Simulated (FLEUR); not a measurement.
## Energy of Pd along an even scaling of the cell

System: Pd (Fm-3m, 1 atom in the cell).
Method: Kohn-Sham DFT of a periodic cell, Wigner, all-electron, no spin polarisation (FLEUR MaX-R8.1 (later development tree)).

The 5 runs differ only in the geometry, by an even scaling of the cell at fixed fractional positions. The structure derives from an entry of the Crystallography Open Database.

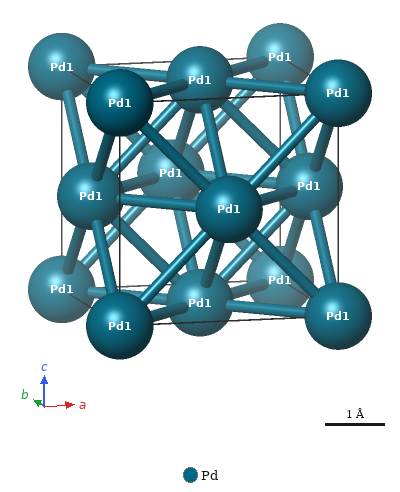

Figure 1. The structure of run 3 (ball-and-stick view of the cell 4 times as large as that of the calculation, set on its symmetry axes, seen slightly off an axis; atoms are numbered from 1 in the order of the input).

**Input of run 3**
```
<?xml version="1.0" encoding="UTF-8" standalone="no"?>
<fleurInput fleurInputVersion="0.39">
   <comment>
      Pd                                                                                                  
   </comment>
   <calculationSetup>
      <cutoffs Kmax="4.15" Gmax="12.9" GmaxXC="12.9" numbands="0"/>
      <scfLoop itmax="60" minDistance="0.00001" maxIterBroyd="15" imix="Anderson" alpha="0.05" precondParam="0.0" spinf="2.0" sdNocoIR="T"/>
      <coreElectrons ctail="T" frcor="F" kcrel="0" coretail_lmax="0"/>
      <xcFunctional name="wign" relativisticCorrections="F"/>
      <magnetism jspins="1"/>
      <soc l_soc="F" theta="0.0" phi="0.0" spav="F"/>
      <expertModes spex="0" secvar="F"/>
      <geometryOptimization l_f="F" forcealpha="1.0" forcemix="BFGS" epsdisp="0.00001" epsforce="0.00001"/>
      <ldaU l_linMix="F" mixParam="0.05" spinf="1.0"/>
   </calculationSetup>
   <cell>
      <bzIntegration valenceElectrons="18.0" mode="hist" fermiSmearingEnergy="0.00183747">
         <kPointListSelection listName="default-1"/>
         <!-- k-points included here -->
         <xi:include xmlns:xi="http://www.w3.org/2001/XInclude" href="kpts.xml"> </xi:include>
      </bzIntegration>
      <!-- symmetry operations included here -->
      <xi:include xmlns:xi="http://www.w3.org/2001/XInclude" href="sym.xml"> </xi:include>
      <bulkLattice scale="1.0000000000">
         <bravaisMatrix>
            <row-1>    0.0000000000000000     3.6783519015338997     3.6783519015338997</row-1>
            <row-2>    3.6783519015338997     0.0000000000000000     3.6783519015338997</row-2>
            <row-3>    3.6783519015338997     3.6783519015338997     0.0000000000000000</row-3>
         </bravaisMatrix>
      </bulkLattice>
   </cell>
   <atomSpecies>
      <species name="Palladium (Pd)" element="Pd" atomicNumber="46">
         <mtSphere radius="2.36" gridPoints="797" logIncrement="0.016"/>
         <atomicCutoffs lmax="10" lnonsphr="8"/>
         <electronConfig flipSpins="F">
            <coreConfig>(1s1/2) (2s1/2) (2p1/2) (2p3/2) (3s1/2) (3p1/2) (3p3/2) (3d3/2) (3d5/2)</coreConfig>
            <valenceConfig>(4s1/2) (4p1/2) (4p3/2) (5s1/2) (4d3/2) (4d5/2)</valenceConfig>
            <stateOccupation state="(5s1/2)" spinUp="0.500000" spinDown="0.500000"/>
            <stateOccupation state="(4d3/2)" spinUp="1.800000" spinDown="1.800000"/>
            <stateOccupation state="(4d5/2)" spinUp="2.700000" spinDown="2.700000"/>
         </electronConfig>
         <energyParameters s="5" p="5" d="4" f="4"/>
         <lo type="SCLO" l="0" n="4" eDeriv="0"/>
         <lo type="SCLO" l="1" n="4" eDeriv="0"/>
         <lo type="SCLO" l="1" n="4" eDeriv="1"/>
         <lo type="SCLO" l="2" n="4" eDeriv="2"/>
         <lo type="SCLO" l="3" n="4" eDeriv="2"/>
      </species>
   </atomSpecies>
   <atomGroups>
      <atomGroup species="Palladium (Pd)">
         <relPos label="                   1">.0000000000 .0000000000 .0000000000</relPos>
         <force calculate="T" relaxXYZ="TTT"/>
      </atomGroup>
   </atomGroups>
   <output dos="F" band="F" slice="F">
      <checks vchk="F" cdinf="F"/>
      <bandDOS minEnergy="-.5*Htr" maxEnergy="0.5*Htr" sigma="0.015" storeEVData="T"/>
      <vacuumDOS vacdos="F" integ="F" star="F" nstars="0" locx1="0.0" locy1="0.0" locx2="0.0" locy2="0.0" nstm="0" tworkf="0.0"/>
      <unfoldingBand unfoldBand="F" supercellX="1" supercellY="1" supercellZ="1"/>
      <plotting iplot="0" polar="F">
         <plot TwoD="T" vec1="  1.0  0.0  0.0" vec2="  0.0  1.0  0.0" vec3="  0.0  0.0  1.0" zero="  0.0  0.0  0.0" file="plot"/>
      </plotting>
      <chargeDensitySlicing numkpt="0" minEigenval="0.0" maxEigenval="0.0" nnne="0" pallst="F"/>
      <specialOutput eonly="F"/>
      <moessbauerParams electricFieldGradient="T" isomerShift="T" coreHyperfine="T" valenceHyperfine="T"/>
      <magneticCircularDichroism mcd="F" energyLo="-10.0" energyUp="0.0"/>
   </output>
  <!-- We include the file relax.xml here to enable relaxations (see documentation) -->
  <xi:include xmlns:xi="http://www.w3.org/2001/XInclude" href="relax.xml"> <xi:fallback/> </xi:include>
</fleurInput>
```

Command:
```bash
inpgen -f crystal.txt -profile fastHighL; fleur_MPI
```

Run 4 has the same physical settings and fractional positions; its lattice vectors (Å) are:
```
   0.000000    1.972115    1.972115
   1.972115    0.000000    1.972115
   1.972115    1.972115    0.000000
```

**Results, with one run withheld**

```csv
run,volume per atom (Å³),"free energy per atom, from the lowest run given (meV)"
1,13.865,20.44
2,14.160,4.49
3,14.750,0.00
4,15.340,?
5,15.635,45.63
```

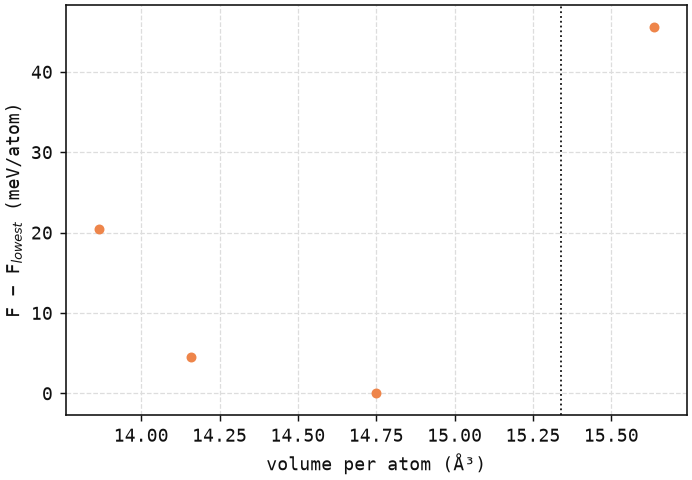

Figure 2. Free energy per atom of the runs given; the dotted line marks run 4.

What should run 4 give?

A quadratic polynomial in V^(−2/3) (the Birch–Murnaghan form), fitted to the 4 runs given, misses them by at most 0.30 meV per atom. With x = V^(−2/3) − 0.16758 Å⁻², it reads F = −2.0303 − 411.06 x + 7.6169e+05 x² (meV per atom). At run 4 it gives 24.20 meV per atom, and the run itself gives 24.60. The fit has its minimum at 14.542 Å³ per atom, where V d²F/dV² gives 210 GPa: the bulk modulus at this level, since symmetry fixes the shape and the positions.

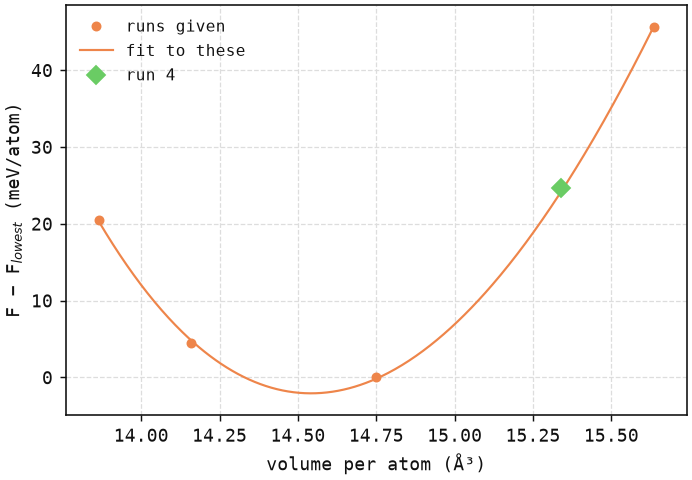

Figure 3. The fit and the withheld run.

**Output (run 4)**
```
Welcome to FLEUR        (www.flapw.de)
      MaX-Release 8.1          (www.max-centre.eu)

 ========== k-point set info ==========
 Selected k-point list: default-1
 k-point list type: mesh
 12 x 12 x 12
 Number of k points: 72

 ------------Calculation Setup---------------------------
 Number of MPI-tasks      :            1
 Number of PE/node        :            1
 Number of OMP-threads    :            1
 Most efficient MPI parallelization for:
           1           2           3           4           6           8           9          12          18          24          36          72
 Additional eigenvalue parallelization possible
 Number of basis functions:          172
 Approximate size of matrices (H+S) per k-point:         0.000 GB
 --------------------------------------------------------

 Iteration:     1   Distance:      14.38068301 me/bohr^3

 Iteration:     2   Distance:      12.27252318 me/bohr^3

 Iteration:     3   Distance:       4.47641480 me/bohr^3

 Iteration:     4   Distance:       5.10749457 me/bohr^3

 Iteration:     5   Distance:       1.12066346 me/bohr^3

 Iteration:     6   Distance:       1.14055571 me/bohr^3

 Iteration:     7   Distance:       0.26124161 me/bohr^3

 Iteration:     8   Distance:       0.10837305 me/bohr^3

 Iteration:     9   Distance:       0.00280705 me/bohr^3

 Iteration:    10   Distance:       0.00264358 me/bohr^3

 Iteration:    11   Distance:       0.00109811 me/bohr^3

 Iteration:    12   Distance:       0.00002330 me/bohr^3

 Iteration:    13   Distance:       0.00002633 me/bohr^3

 Iteration:    14   Distance:       0.00000059 me/bohr^3

 ********************************************************************
 Run finished successfully
 Stop message:
   all done
 ********************************************************************
```

Time and hardware: 5 timed runs behind this (Wigner equation of state) needed 8.5 to 10 s of wall time each (median 9 s), on one thread of Arm Neoverse V1. The hosts were shared, so the times are rough.
